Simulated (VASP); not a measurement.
# VSe2 under strain, part 2 of 7

How does the pressure of VSe2 answer to a change of volume? The bands are shown for each cell. All runs use PBEsol. Left out of this account: 1 further run (fields: a reference on another mesh). The start is a computed cell from the Materials Project.

VASP 6.6.1; PBEsol, spin-polarised from a ferromagnetic start (one magnetic atom a cell); plane waves and PAW (V_sv, Se).

Still holding for the runs below: The cell holds one magnetic atom, so no antiferromagnetic order fits into it. Spin-orbit coupling is off here; it would split degenerate levels.

So far, pressure (GPa): step 2 (bands, cell as listed) -4.90.

## 3. Bands, volume times 1.04

The cell is expanded evenly, with fractional positions held.

Input file INCAR:

```
SYSTEM = VSe2
PREC = Accurate
ENCUT = 400
EDIFF = 1E-06
NELM = 100
ISMEAR = -1
SIGMA = 0.05
LREAL = .FALSE.
ALGO = Normal
GGA = PS
NBANDS = 29
ISPIN = 2
MAGMOM = 2 0 0
LASPH = .TRUE.
LMAXMIX = 4
LORBIT = 11
LWAVE = .FALSE.
LCHARG = .FALSE.
KPAR = 4
```

Input file POSCAR:

```
VSe2
1.0
    3.4713974083      0.0000000000      0.0000000000
   -1.7356987041      3.0063183422      0.0000000000
    0.0000000000      0.0000000000      6.4332661387
V Se
1 2
Direct
    0.0000000000      0.0000000000      0.0000000000
    0.6666666700      0.3333333300      0.7587290600
    0.3333333300      0.6666666700      0.2412709400
```

Input file KPOINTS:

```
Automatic mesh
0
Gamma
10 10 5
0 0 0
```

Input file KPOINTS_OPT:

```
Line mode
16
Line-mode
Reciprocal
  0.00000000   0.00000000   0.00000000 GAMMA
  0.50000000   0.00000000   0.00000000 M

  0.50000000   0.00000000   0.00000000 M
  0.33333333   0.33333333   0.00000000 K

  0.33333333   0.33333333   0.00000000 K
  0.00000000   0.00000000   0.00000000 GAMMA

  0.00000000   0.00000000   0.00000000 GAMMA
  0.00000000   0.00000000   0.50000000 A

  0.00000000   0.00000000   0.50000000 A
  0.50000000   0.00000000   0.50000000 L

  0.50000000   0.00000000   0.50000000 L
  0.33333333   0.33333333   0.50000000 H

  0.33333333   0.33333333   0.50000000 H
  0.00000000   0.00000000   0.50000000 A

  0.50000000   0.00000000   0.50000000 L
  0.50000000   0.00000000   0.00000000 M

  0.33333333   0.33333333   0.00000000 K
  0.33333333   0.33333333   0.50000000 H
```

The projector-augmented-wave data sets are V_sv and Se (PBE family, release 64).

Started as:

```bash
$ mpirun -np 4 vasp_std
```

The program printed:

```text
[banner, memory and clock lines left out]
running    4 mpi-ranks, on    1 nodes
 distrk:  each k-point on    1 cores,    4 groups
 distr:  one band on    1 cores,    1 groups

 POSCAR found type information on POSCAR V Se
 POSCAR found :  2 types and       3 ions
 [... a notice as in an earlier step ...]

 LDA part: xc-table for (Slater+PW92), standard interpolation
 POSCAR, INCAR and KPOINTS ok, starting setup
 FFT: planning ... GRIDC
 FFT: planning ... GRID_SOFT
 FFT: planning ... GRID
 WAVECAR not read
 entering main loop
       N       E                     dE             d eps       ncg     rms          rms(c)
DAV:   1     0.165793169017E+03    0.16579E+03   -0.98207E+03  7016   0.660E+02
DAV:   2    -0.141514799929E+02   -0.17994E+03   -0.17236E+03  7438   0.216E+02
DAV:   3    -0.222704925597E+02   -0.81190E+01   -0.80469E+01  8200   0.470E+01
DAV:   4    -0.223279763666E+02   -0.57484E-01   -0.57464E-01  7649   0.428E+00
DAV:   5    -0.223282984820E+02   -0.32212E-03   -0.32211E-03  7972   0.346E-01    0.200E+01
DAV:   6    -0.262559648052E+02   -0.39277E+01   -0.65638E+01  7390   0.348E+01    0.293E+01
DAV:   7    -0.203058399016E+02    0.59501E+01   -0.97663E+01  7852   0.398E+01    0.977E+00
DAV:   8    -0.194481773788E+02    0.85766E+00   -0.19734E+00  7551   0.666E+00    0.421E+00
DAV:   9    -0.193128156505E+02    0.13536E+00   -0.44561E-01  7758   0.294E+00    0.138E+00
DAV:  10    -0.193073132662E+02    0.55024E-02   -0.56162E-02  7676   0.103E+00    0.795E-01
DAV:  11    -0.193114309395E+02   -0.41177E-02   -0.31275E-02  7341   0.552E-01    0.203E-01
DAV:  12    -0.193121741582E+02   -0.74322E-03   -0.19919E-03  7508   0.187E-01    0.177E-01
DAV:  13    -0.193126849895E+02   -0.51083E-03   -0.12418E-03  7402   0.115E-01    0.106E-01
DAV:  14    -0.193128146983E+02   -0.12971E-03   -0.52831E-04  7731   0.714E-02    0.527E-02
DAV:  15    -0.193128281822E+02   -0.13484E-04   -0.10841E-04  7528   0.421E-02    0.167E-02
DAV:  16    -0.193128299940E+02   -0.18118E-05   -0.14956E-05  7732   0.142E-02    0.709E-03
DAV:  17    -0.193128298092E+02    0.18476E-06   -0.12981E-06  5068   0.381E-03
   1 F= -.19312830E+02 E0= -.19307203E+02  d E =-.112534E-01  mag=     0.8515
 Start KPOINTS_OPT (optional k-point list driver)
k-point batch [1-58\144]
       N       E                     dE             ncg
DAV:   1    -0.942903747077E+04   -0.36008E+05     7120
DAV:   2    -0.194324244102E+05   -0.10003E+05     7498
DAV:   3    -0.198471351181E+05   -0.41471E+03     8096
DAV:   4    -0.198501580933E+05   -0.30230E+01     7694
DAV:   5    -0.198501768556E+05   -0.18762E-01     7823
DAV:   6    -0.198501770944E+05   -0.23878E-03     7768
DAV:   7    -0.198501770982E+05   -0.38404E-05     6641
DAV:   8    -0.198501770984E+05   -0.22001E-06     5419
[...]
k-point batch [117-144\144]
       N       E                     dE             ncg
DAV:   1     0.146829459148E+05   -0.27551E+05     3560
DAV:   2     0.100839884533E+05   -0.45990E+04     3645
DAV:   3     0.988044043570E+04   -0.20355E+03     3860
DAV:   4     0.987903513434E+04   -0.14053E+01     3673
DAV:   5     0.987902675609E+04   -0.83782E-02     3752
DAV:   6     0.987902665309E+04   -0.10300E-03     3825
DAV:   7     0.987902665150E+04   -0.15890E-05     3025
DAV:   8     0.987902665139E+04   -0.11315E-06     2535
```

Run time: 40 s. Hardware: 4 MPI ranks of Intel Xeon 6975P-C (Granite Rapids), shared host; peak memory 1.3 GiB.

OUTCAR, selected parts (step 3):

```text
  LATTYP: Found a hexagonal cell.
 ALAT       =     3.4713974083
 C/A-ratio  =     1.8532208739

The static configuration has the point symmetry D_3d.

 Found     58 irreducible k-points:

   ENCUT  =  400.0 eV  29.40 Ry    5.42 a.u.   5.66  5.66 10.49*2*pi/ulx,y,z

   NELECT =      25.0000    total number of electrons

 E-fermi :   4.1484

 spin component 1
 k-point     1 :       0.0000    0.0000    0.0000
  band No.  band energies     occupation
    ...
      9       1.6391      1.00000
     10       3.5695      0.99999
     11       3.5695      0.99999
     12       3.6533      0.99995
     13       3.7235      0.99980
     14       4.7444      0.00001
     15       4.7444      0.00001
     16       6.9882      0.00000
     17       6.9882      0.00000
     18       9.3728      0.00000
    ...

 k-point     2 :       0.1000    0.0000    0.0000
  band No.  band energies     occupation
    ...
      9       1.6756      1.00000
     10       3.1038      1.00000
     11       3.3566      1.00000
     12       3.6506      0.99995
     13       3.7577      0.99960
     14       4.5206      0.00059
     15       4.8315      0.00000
     16       6.5277      0.00000
     17       6.9049      0.00000
     18       9.9310      0.00000
    ...

 k-point     3 :       0.2000    0.0000    0.0000
  band No.  band energies     occupation
    ...
      9       1.7430      1.00000
     10       1.7895      1.00000
     11       3.0039      1.00000
     12       3.4769      1.00000
     13       3.5594      0.99999
     14       4.4875      0.00113
     15       4.8271      0.00000
     16       6.2258      0.00000
     17       6.8136      0.00000
     18      10.7409      0.00000
    ...

 k-point     4 :       0.3000    0.0000    0.0000
  band No.  band energies     occupation
    ...
      9       0.5736      1.00000
     10       1.7295      1.00000
     11       2.6930      1.00000
     12       2.8281      1.00000
     13       3.4400      1.00000
     14       4.6094      0.00010
     15       4.6160      0.00009
     16       6.4611      0.00000
     17       6.8397      0.00000
     18      10.5509      0.00000
    ...

  Total       -3.4664544     -3.4664544     -2.2500291     -0.0000000      0.0000000      0.0000000
  in kB      -82.7228063    -82.7228063    -53.6942652     -0.0000000      0.0000000      0.0000000
  external PRESSURE =     -73.0466259 kB  Pullay stress =       0.0000000 kB

  energy-cutoff  :      400.00
  volume of cell :       67.14
      direct lattice vectors                 reciprocal lattice vectors
     3.471397408  0.000000000  0.000000000     0.288068430  0.166316385  0.000000000
    -1.735698704  3.006318342  0.000000000     0.000000000  0.332632771  0.000000000
     0.000000000  0.000000000  6.433266139     0.000000000  0.000000000  0.155442038

 POSITION                                       TOTAL-FORCE (eV/Angst)
 -----------------------------------------------------------------------------------
      0.00000      0.00000      0.00000         0.000000      0.000000      0.000000
      1.73570      1.00211      4.88111         0.000000     -0.000000      0.515163
     -0.00000      2.00421      1.55216        -0.000000      0.000000     -0.515163
 -----------------------------------------------------------------------------------
    total drift:                               -0.000000     -0.000000     -0.000000

  FREE ENERGIE OF THE ION-ELECTRON SYSTEM (eV)
  ---------------------------------------------------
  free  energy   TOTEN  =       -19.3128298092 eV

  energy  without entropy=      -19.3015764490  energy(sigma->0) =      -19.30720313

 total charge
# of ion       s       p       d       tot
------------------------------------------
    1        2.234   6.191   2.960  11.384
    2        1.479   2.288   0.040   3.808
    3        1.479   2.288   0.040   3.808
--------------------------------------------------
tot          5.192  10.767   3.040  18.999

 magnetization (x)
# of ion       s       p       d       tot
------------------------------------------
    1        0.014   0.006   0.920   0.940
    2       -0.001  -0.077   0.005  -0.073
    3       -0.001  -0.077   0.005  -0.073
--------------------------------------------------
tot          0.011  -0.147   0.929   0.794

[... 3 parts as in an earlier step ...]

[... 11 further parts left out ...]
```

This step gave:

```yaml
free_energy_toten: -19.31 eV
energy_at_zero_smearing: -19.31 eV
fermi_energy: 4.148 eV
pressure: -7.305 GPa
moment_of_the_cell_from_the_last_line_of_the_log: 0.8515 μB
```

Spin moment in the PAW sphere by atom:

```csv
atom,spin moment in the PAW sphere (μB)
V1,0.940
Se2,-0.073
Se3,-0.073
```

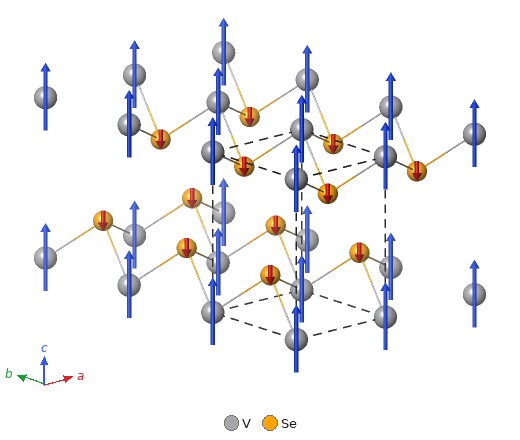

Spin moment in the PAW sphere as arrows, the longest 0.94 μB. Up and down stand for the sign. Arrows give size and sign along the axis of quantisation, drawn up and down the page. Each arrow also spans its atom, so small moments look longer than they are. The two directions have two colours. Bonds to atoms that aren't drawn are left out. 2×3×1 cells are drawn. Some periodic images of atoms are drawn too.

Spin up. Electronic bands along the path, in eV, zero at the Fermi level; # counts the bands kept:

```csv
point,#4,#5,#6,#7,#8,#9,#10,#11
Γ,-0.58,-0.58,-0.50,-0.42,0.60,0.60,2.84,2.84
M,-2.63,-2.58,-1.24,-0.82,0.13,0.55,2.39,2.78
K,-2.83,-2.73,-2.73,0.07,0.47,0.47,1.76,1.76
Γ,-0.58,-0.58,-0.50,-0.42,0.60,0.60,2.84,2.84
A,-2.49,-0.58,-0.58,0.07,0.50,0.50,2.98,2.98
L,-2.65,-1.68,-1.06,-1.03,0.13,0.53,2.49,2.88
H,-3.21,-2.47,-2.47,0.08,0.22,0.22,2.38,2.38
A,-2.49,-0.58,-0.58,0.07,0.50,0.50,2.98,2.98
jump to L,-2.65,-1.68,-1.06,-1.03,0.13,0.53,2.49,2.88
M,-2.63,-2.58,-1.24,-0.82,0.13,0.55,2.39,2.78
jump to K,-2.83,-2.73,-2.73,0.07,0.47,0.47,1.76,1.76
H,-3.21,-2.47,-2.47,0.08,0.22,0.22,2.38,2.38
```

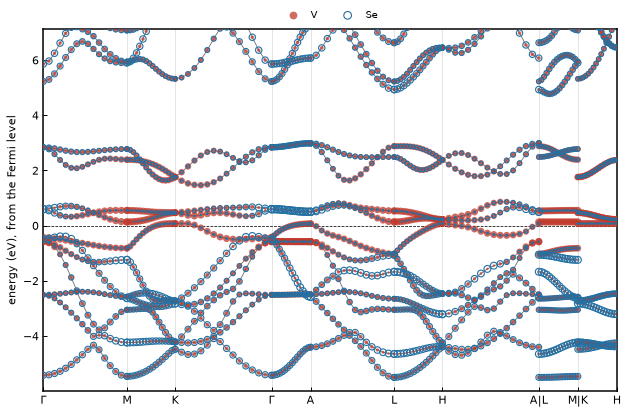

Electronic bands along the path; dots are coloured as in the legend, and their area grows with the weight.

Spin down. The electronic bands at the labelled points (eV, zero at the Fermi level; # counts the bands kept):

```csv
point,#3,#4,#5,#6,#7,#8,#9,#10
Γ,-2.23,-0.53,0.35,0.35,0.45,0.51,0.51,3.07
M,-2.83,-2.62,-2.33,-1.29,-0.06,1.08,1.53,2.81
K,-4.11,-2.83,-2.61,-2.61,1.04,1.31,1.31,2.20
Γ,-2.23,-0.53,0.35,0.35,0.45,0.51,0.51,3.07
A,-2.21,-2.21,0.34,0.34,0.41,0.41,0.94,3.21
L,-2.85,-2.42,-1.67,-1.10,-0.26,1.07,1.50,2.86
H,-4.13,-3.22,-2.31,-2.31,1.04,1.07,1.07,2.77
A,-2.21,-2.21,0.34,0.34,0.41,0.41,0.94,3.21
jump to L,-2.85,-2.42,-1.67,-1.10,-0.26,1.07,1.50,2.86
M,-2.83,-2.62,-2.33,-1.29,-0.06,1.08,1.53,2.81
jump to K,-4.11,-2.83,-2.61,-2.61,1.04,1.31,1.31,2.20
H,-4.13,-3.22,-2.31,-2.31,1.04,1.07,1.07,2.77
```

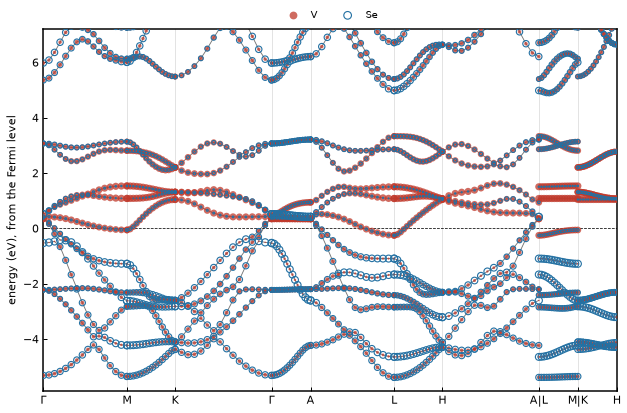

Electronic bands along the path; dots are coloured as in the legend, and their area grows with the weight.

Force by atom:

```csv
atom,x (eV/Å),y (eV/Å),z (eV/Å),size
V1,0.000,0.000,0.000,0.000
Se2,0.000,0.000,0.515,0.515
Se3,0.000,0.000,-0.515,0.515
```

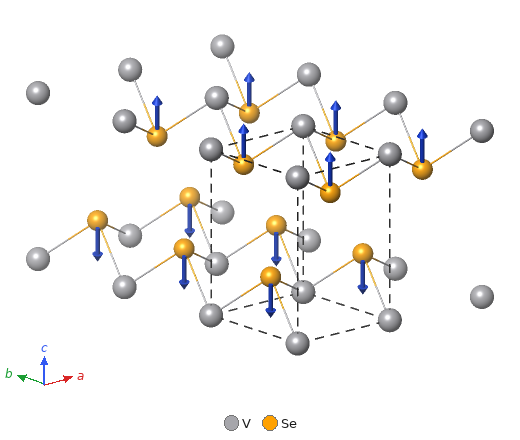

Force as arrows, the longest 0.515 eV/Å. Bonds to atoms that aren't drawn are left out. 2×3×1 cells are drawn. Some periodic images of atoms are drawn too.

 The pressure is -7.30 GPa.

(Continued in part 3 of 7.)

[Lines on the potential files, build, host, timing and source positions are cut from VASP's logs without a mark.]

[Logs are printed without paths, hosts, clocks, repeated set-up lines and the standing remarks that a program may print on its own settings, such as how far it seeks lower states.]

[Hosts, paths, dates, database ids (printed as entryN), source tags and the programs' standing remarks are cut or masked in the printed files.]

[A measured line is paired with the nearest computed mode of its activity, which favours agreement.]

[In band tables of VASP the shares of atoms and orbitals are scaled to a sum of 1 inside the atoms' spheres.]
